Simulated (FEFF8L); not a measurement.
# YbNi₂B₂C: extended fine structure at the Yb L₃ edge

YbNi₂B₂C, tetragonal, space group I4/mmm (No. 139); a = 3.585 Å and c = 10.018 Å. The EXAFS of the Yb atoms was computed with FEFF from the structure: scattering paths within 5.5 Å, amplitude factor 1. Left: the oscillations, weighted by k². Right: the size of their Fourier transform over k from 3 to 14.5 1/Å. Ticks at the foot mark the neighbours' distances.

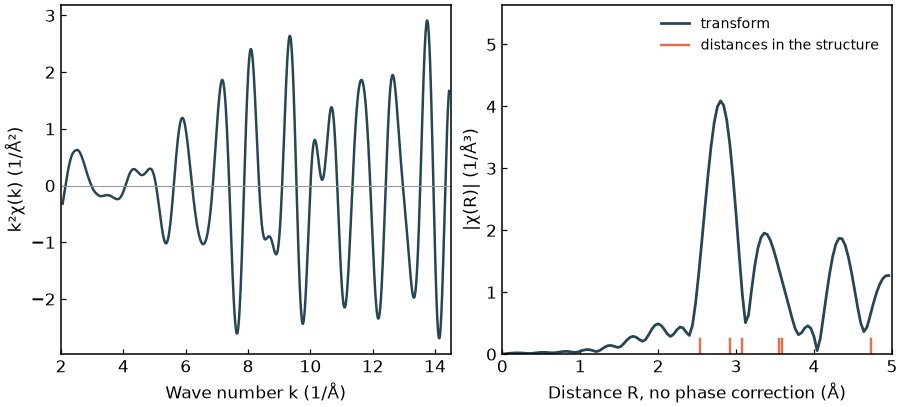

The nearest neighbours are four C at 2.54 Å, eight B at 2.93 Å, eight Ni at 3.08 Å, two B at 3.55 Å and four Yb at 3.59 Å. The transform's peaks needn't stand at these distances: no phase correction is made, shells interfere, scattering over several neighbours adds peaks of its own, and a heavy neighbour alone can give two peaks. Thermal motion is put in for 20 K by a Debye model, whose Debye temperature of 530 K is assumed. One Debye temperature serves for all pairs, so stiff bonds are damped too much and soft ones too little. The cell is a computed one, so distances may differ a little from measured ones.

Cost of the run (FEFF8L, EXAFS paths, YbNi2B2C, core hole full): 24 s of wall time on 1 thread of Arm Neoverse N1, shared host.
